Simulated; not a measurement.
# Phonons of Fe

Iron-alpha (Fe) in the cubic space group Im3̄m, a = 2.832 Å. The phonons were computed with PBE from force constants that density-functional perturbation theory gave on 4 × 4 × 4 wavevectors (a plane-wave cutoff of 420 eV and 24 × 24 × 24 k-points), at the computed lattice constants. The density of states beside it is slightly smoothed.

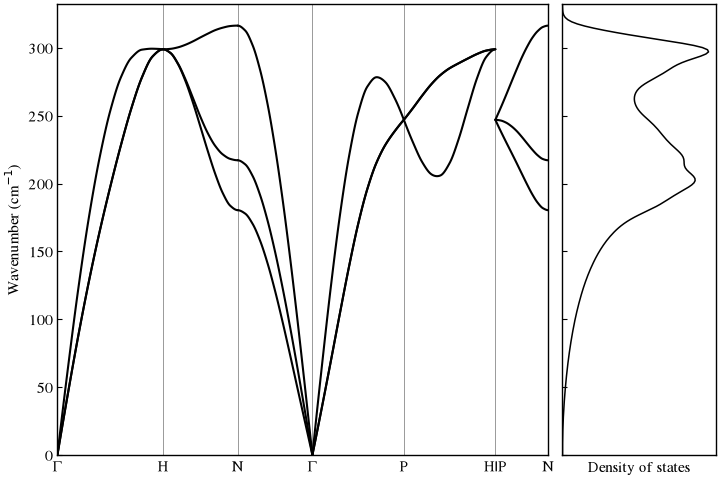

The top of the dispersion is 316 cm⁻¹, reached at N. Half of the modes lie below 226 cm⁻¹. Along Γ–P, for example, the two lowest branches coincide: they are the transverse acoustic pair, which reaches 247 cm⁻¹ at P. At 300 K the thermal energy kT corresponds to 209 cm⁻¹; the harmonic heat capacity then reaches 90 % of the classical 3R per mole of atoms.

The run is spin-polarised and ferromagnetic; other magnetic orders weren't compared here.

Measured cost: 16 min on 4 threads of Arm Neoverse V1, shared host (DFPT phonons, PBE, spin-polarised, Fe, 1 atom, k-mesh 24×24×24, cutoff 420 eV, q-mesh 4×4×4).
